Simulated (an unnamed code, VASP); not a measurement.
# YTiO3 in two plane-wave programs, part 2 of 2

One calculation is typed for both programs; each brings its own data sets and cutoff. How far apart do they land?  The cell is taken from a series of runs on this material, whose earlier steps may have relaxed or scaled it; both programs get it as it stands.

VASP 6.6.1 and the unnamed code.

So far. Step 2 (VASP: single point, r2SCAN): The run ends at a pressure of -12.14 GPa, with forces up to 0.12 eV/Å.

## 3. The unnamed code: single point, r2SCAN

Level of this step: the unnamed code beside VASP: Kohn-Sham DFT, plane waves, r2SCAN (unnamed code).

The unnamed code runs on its default PAW (the set named soft_2) files.

The same cell, functional, mesh and smearing now go to the unnamed code, which takes its cutoff from its data sets.

Contents of input.yaml:

```yaml
crystal:
  lattice:
    - [5.7670135496, 0.0, 0.0]
    - [0.0, 7.7772699627, 0.0]
    - [0.0, 0.0, 5.4083297983]
  atoms:
    - { symbol: "Y", position: [0.0736439628, 0.25, 0.9804170604] }
    - { symbol: "Y", position: [0.4263560372, 0.75, 0.4804170604] }
    - { symbol: "Y", position: [0.5736439628, 0.25, 0.5195829396] }
    - { symbol: "Y", position: [0.9263560372, 0.75, 0.0195829396] }
    - { symbol: Ti, position: [0.5, 0.0, 0.0] }
    - { symbol: Ti, position: [0.0, 0.0, 0.5] }
    - { symbol: Ti, position: [0.0, 0.5, 0.5] }
    - { symbol: Ti, position: [0.5, 0.5, 0.0] }
    - { symbol: O, position: [0.462422837, 0.25, 0.1111605575] }
    - { symbol: O, position: [0.037577163, 0.75, 0.6111605575] }
    - { symbol: O, position: [0.962422837, 0.25, 0.3888394425] }
    - { symbol: O, position: [0.537577163, 0.75, 0.8888394425] }
    - { symbol: O, position: [0.3018399079, 0.0570166508, 0.6897444605] }
    - { symbol: O, position: [0.1981600921, 0.9429833492, 0.1897444605] }
    - { symbol: O, position: [0.8018399079, 0.4429833492, 0.8102555395] }
    - { symbol: O, position: [0.6981600921, 0.5570166508, 0.3102555395] }
    - { symbol: O, position: [0.6981600921, 0.9429833492, 0.3102555395] }
    - { symbol: O, position: [0.8018399079, 0.0570166508, 0.8102555395] }
    - { symbol: O, position: [0.1981600921, 0.5570166508, 0.1897444605] }
    - { symbol: O, position: [0.3018399079, 0.4429833492, 0.6897444605] }
hamiltonian:
  xc: r2scan
  pseudopotentials: { kind: paw }
kpoints:
  mp_grid: { grid: [5, 4, 5] }
scf:
  occupations: { method: gaussian, width: 0.05 }
  n_extra_bands: 9
output:
  forces: true
  stress: true
  eigenvalues: true
```

Command:

```sh
$ dft run input.yaml --threads 8 --pin off --max-ram 18432MiB --backend cpu --events-out ev --progress --plain --runs-dir out
```

Numbers of over 12 decimals in the logs are rounded to 6 here.

What it wrote:

```text
scf.n_extra_bands = 9 over 82 filled bands (N_el = 164.0): the run solves 91 bands
Engine: dft, aarch64-unknown-linux-gnu
Pseudopotentials: kind: paw
Pseudopotential: Y, paw, valence charge 11, recommended cutoff 500 eV (meta_gga), Y.paw
Pseudopotential: Ti, paw, valence charge 12, recommended cutoff 500 eV (meta_gga), Ti.paw
Pseudopotential: O, paw, valence charge 6, recommended cutoff 500 eV (meta_gga), O.paw
Functional definition: r2SCAN
  parameter k0 = 0.174
  parameter k1 = 0.065
  parameter a1 = 4.9479
  exchange = r2scan_x(k0 = k0, k1 = k1, a1 = a1)
  correlation = r2scan_c
Crystal: 20 atoms, lattice volume = 242.572 Å³
Basis set: ecut = 500 eV, 6187 PW (Γ), exchange–correlation on 180×240×160 points (64 copies of the dense FFT grid, shifted against one another)
Bands: 91, of which v1, the nominal top of the filled ones, is band 82 counted from 1 (81 counted from 0)
Symmetry: 8 space group operations
Space group: Pnma (ITA 62), of the structure as read, at distance tolerance 6.2e-5 Å
k-points: 27 of 100
Non-local potential: Y, projectors of the file, l = 0: 3, l = 1: 2, l = 2: 2, l = 3: 1
Non-local potential: Ti, projectors of the file, l = 0: 3, l = 1: 2, l = 2: 3, l = 3: 1
Non-local potential: O, projectors of the file, l = 0: 2, l = 1: 2, l = 2: 1
PAW form: soft (Blöchl's): semilocal exchange-correlation on the pseudo side does not see the compensation charge
PAW frozen core: Y, regenerated for the run's functional (the file was generated under x = pbe(κ = 0.804, μ = 0.219515), c = pbe(β = 0.066725))
PAW frozen core: Ti, regenerated for the run's functional (the file was generated under x = pbe(κ = 0.804, μ = 0.219515), c = pbe(β = 0.066725))
PAW frozen core: O, regenerated for the run's functional (the file was generated under x = pbe(κ = 0.804, μ = 0.219515), c = pbe(β = 0.066725))
PAW one-centre angular grid: Y, 590 points (default); XC on 160 Gauss nodes
PAW one-centre angular grid: Ti, 590 points (default); XC on 160 Gauss nodes
PAW one-centre angular grid: O, 302 points (default); XC on 160 Gauss nodes
Initial density: superposition of atomic densities (neutral atoms: chi_scale 0, normalization atom), corrected by the library's trained network
Initial wavefunctions: pseudopotential atomic-orbital guess
Functional: x = r2scan, c = r2scan; τ floored in thin density (d = 2e-4 eV/Å³)
SCF iter   1: F=—  HF=-32317.110614 eV  |F-HF|=—  |Δ(HF+E_count)|=         —  Δρ=1.53e-2  dr2=5.93e-1  dr2_τ=8.43e-1  ethr=1.77e-3  ⟨swp⟩=4.9  Hψ=9556  notcnv=0
preconditioner: auto → Kerker (q_TF=auto, 2.556 Å⁻¹)  [metal: Δε(μ)=0.016 eV  Ē_g=13.285 eV  σ=0.050 eV  W_gap=0.18  n_scr=62 (ndim 8)  ℏωp=26.5 eV  f_vac=0.000  D(μ)=16.19/eV (n_scr^D=170)]
SCF iter   2: F=—  HF=-32317.579455 eV  |F-HF|=—  |Δ(HF+E_count)|=   4.69e-1  Δρ=6.79e-3  dr2=9.15e-2  dr2_τ=1.36e-2  ethr=3.61e-4  ⟨swp⟩=3.0  Hψ=4585  notcnv=0  defer=44
SCF iter   3: F=—  HF=-32317.569565 eV  |F-HF|=—  |Δ(HF+E_count)|=   9.89e-3  Δρ=3.34e-3  dr2=2.61e-2  dr2_τ=1.33e-3  ethr=5.58e-5  ⟨swp⟩=2.8  Hψ=4006  notcnv=0  defer=44
SCF iter   4: F=—  HF=-32317.565067 eV  |F-HF|=—  |Δ(HF+E_count)|=   4.50e-3  Δρ=5.84e-4  dr2=8.23e-4  dr2_τ=6.96e-5  ethr=1.59e-5  ⟨swp⟩=2.0  Hψ=4611  notcnv=0  defer=44
SCF iter   5: F=—  HF=-32317.565208 eV  |F-HF|=—  |Δ(HF+E_count)|=   1.42e-4  Δρ=1.47e-4  dr2=4.92e-5  dr2_τ=4.34e-6  ethr=5.02e-7  ⟨swp⟩=2.0  Hψ=4104  notcnv=0  defer=44
SCF iter   6: F=—  HF=-32317.564992 eV  |F-HF|=—  |Δ(HF+E_count)|=   2.16e-4  Δρ=5.45e-5  dr2=8.02e-6  dr2_τ=6.48e-7  ethr=3.00e-8  ⟨swp⟩=2.1  Hψ=3579  notcnv=0  defer=44
SCF iter   7: F=—  HF=-32317.564993 eV  |F-HF|=—  |Δ(HF+E_count)|=   6.57e-7  Δρ=3.77e-5  dr2=2.88e-6  dr2_τ=3.92e-7  ethr=4.89e-9  ⟨swp⟩=2.0  Hψ=3776  notcnv=0  defer=44
SCF iter   8: F=—  HF=-32317.564992 eV  |F-HF|=—  |Δ(HF+E_count)|=   4.65e-7  Δρ=8.66e-6  dr2=2.64e-7  dr2_τ=1.68e-8  ethr=1.76e-9  ⟨swp⟩=2.0  Hψ=3756  notcnv=0  defer=44
SCF iter   9: F=-32317.564992 eV  HF=-32317.564993 eV  |F-HF|=1.46e-8  |Δ(HF+E_count)|=   7.89e-9  Δρ=2.77e-6  dr2=3.40e-8  dr2_τ=1.48e-9  ethr=6.10e-11  ⟨swp⟩=10.0  Hψ=9026  notcnv=0
SCF 1 converged in 9 iterations: F = -32317.564992 eV  dr2 = 3.40e-8
  greatest PAW one-centre occupation: 1.002 electrons in one spin orbital (limit 2), on the Ti atom at site 6 (counted from 0), in its partial waves of l = 1
SCF converged after 9 iterations
Free energy (F): -32317.564992 eV
Harris-Foulkes:  -32317.564993 eV  (|F-HF|=1.46e-8)
Internal energy: -32317.544387 eV  (E = F + TS)
E sigma→0 (E₀):  -32317.554690 eV
Entropy (-TS):   -0.020606 eV (-1.030 meV/atom)
Fermi energy:    13.481598 eV
--- Per-component energies (eV) ---
  E_band       = -1068.402984
  E_kinetic    = 4419.847117
  E_local      = -9055.121064  (includes V_loc(G=0)·N_el)
  E_nonlocal   = 786.454599
  E_hartree    = 3334.082118
  E_xc         = -1936.434816
  E_vxc        = -2703.210894  (∫ρ·V_xc dr)
  E_paw        = -17506.628313  (= ΣΔE_a)
  E_vpaw       = -1351.338194  (= ΣTr[D̂ρ^β])
  E_aug_tail   = 0.012067  (compensation charges beyond the density's cutoff)
  E_vtau       = 166.780492  (kinetic-family band-sum trace: ∫τ·v_τ [+ j·A + Jᵃ·Aᵃ] dr)
  E_ewald      = -12357.743161
  E_core_change = -2.012933  (= ΣΔE_core)
  E_smearing   = -0.020606  (= −TS)
  E_closure    = 0.000000  (closes the sum)
  Σ components = -32317.564992   (vs F -32317.564992, Δ=0.00e0)
--- Forces (eV/Å), atoms counted from 1 ---
  atom   1  Y      0.02321724     0.00000000     0.03785319
  atom   2  Y     -0.02321724     0.00000000     0.03785319
  atom   3  Y      0.02321724     0.00000000    -0.03785319
  atom   4  Y     -0.02321724     0.00000000    -0.03785319
  atom   5  Ti     0.00000000     0.00000000     0.00000000
  atom   6  Ti    -0.00000000     0.00000000    -0.00000000
  atom   7  Ti    -0.00000000    -0.00000000     0.00000000
  atom   8  Ti    -0.00000000     0.00000000     0.00000000
  atom   9  O     -0.10282371     0.00000000    -0.05645660
  atom  10  O      0.10282371     0.00000000    -0.05645660
  atom  11  O     -0.10282371     0.00000000     0.05645660
  atom  12  O      0.10282371     0.00000000     0.05645660
  atom  13  O      0.00764815     0.03353632     0.09876231
  atom  14  O     -0.00764815    -0.03353632     0.09876231
  atom  15  O      0.00764815    -0.03353632    -0.09876231
  atom  16  O     -0.00764815     0.03353632    -0.09876231
  atom  17  O     -0.00764815    -0.03353632    -0.09876231
  atom  18  O      0.00764815     0.03353632    -0.09876231
  atom  19  O     -0.00764815     0.03353632     0.09876231
  atom  20  O      0.00764815    -0.03353632     0.09876231
  max |Σ_I F_I| component: 2.08e-17 eV/Å
--- Stress (GPa, compression-positive) ---
      -11.896269       0.000000       0.000000
        0.000000     -10.874869       0.000000
        0.000000       0.000000     -11.107860
  P = ⅓ Tr σ = -11.2930 GPa (-112.930 kbar)
--- Band table (eV; the first three rows and the last of 27) ---
  k-point 0: bands = [... 78 lower, 9.0490, 9.1700, 12.9206, 13.0824, 13.0933, 13.4302, 13.6378, 13.9729, ... 5 higher]
  k-point 1: bands = [... 78 lower, 8.9196, 9.0869, 13.0241, 13.1625, 13.2342, 13.5339, 13.7179, 13.9512, ... 5 higher]
  k-point 2: bands = [... 78 lower, 8.8010, 8.8586, 13.3094, 13.3785, 13.5475, 13.6843, 13.7474, 13.7790, ... 5 higher]
  k-point 26: bands = [... 78 lower, 8.7490, 8.7490, 13.4569, 13.4569, 13.4932, 13.4932, 13.9985, 13.9985, ... 5 higher]
```

Elapsed: 24 s, on 8 threads of Arm Neoverse N1, shared host; peak memory 2.3 GiB.

The run ends at a pressure of -11.29 GPa, with forces up to 0.12 eV/Å.

## 4. Differences

Known differences besides the PAW data sets themselves: VASP keeps PBE cores, the unnamed code makes them for the functional; the cutoff is 500 eV in the unnamed code and 670 eV in VASP. Total energies have different zeros and are not compared.

Both answers:

| quantity | unnamed code | VASP | difference |
| --- | --- | --- | --- |
| pressure (GPa) | -11.29 | -12.14 | +0.85 |

Forces on 10 of the 20 atoms, picked by the larger force of the two programs (eV/Å; atoms numbered as in POSCAR):

```
atom         unnamed x, y, z            VASP x, y, z
  O9   -0.103, 0.000, -0.056   -0.104, 0.000, -0.060
 O10    0.103, 0.000, -0.056    0.104, 0.000, -0.060
 O11    -0.103, 0.000, 0.056    -0.104, 0.000, 0.060
 O12     0.103, 0.000, 0.056     0.104, 0.000, 0.060
 O13     0.008, 0.034, 0.099     0.006, 0.031, 0.101
 O14   -0.008, -0.034, 0.099   -0.006, -0.031, 0.101
 O15   0.008, -0.034, -0.099   0.006, -0.031, -0.101
 O16   -0.008, 0.034, -0.099   -0.006, 0.031, -0.101
 O17  -0.008, -0.034, -0.099  -0.006, -0.031, -0.101
 O18    0.008, 0.034, -0.099    0.006, 0.031, -0.101
```

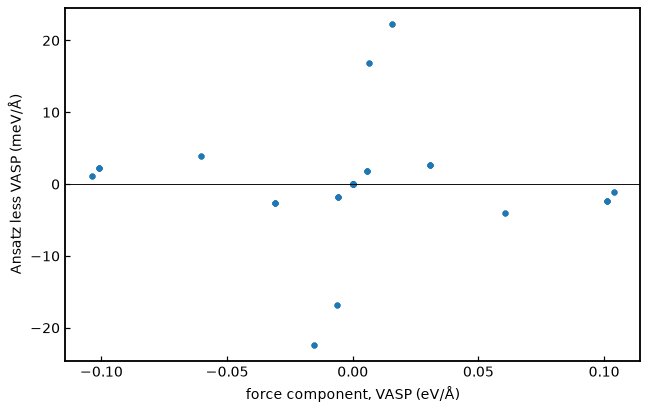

Difference of the force components against their size.

The forces differ by 7.4 meV/Å r.m.s., which is 15.0 % of the r.m.s. force of 0.05 eV/Å (both taken over all components). The unnamed code's pressure holds a Pulay correction of 0.09 GPa; VASP's holds none.

## 5. Results

* r.m.s. force difference (single point, r2SCAN): 7.4 meV/Å
* difference in pressure (single point, r2SCAN): 0.85 GPa

The difference in pressure is 0.85 GPa (single point, r2SCAN), within the 1 GPa picked in this series as the mark of a large difference. How closely two codes agree says nothing of how well the functional describes the real material.

[Lines on the potential files, build, host, timing and source positions are cut from VASP's logs without a mark.]

[Logs are printed without paths, hosts, clocks, repeated set-up lines and the standing remarks that a program may print on its own settings, such as how far it seeks lower states.]

[Hosts, paths, dates, database ids (printed as entryN), source tags and the programs' standing remarks are cut or masked in the printed files.]
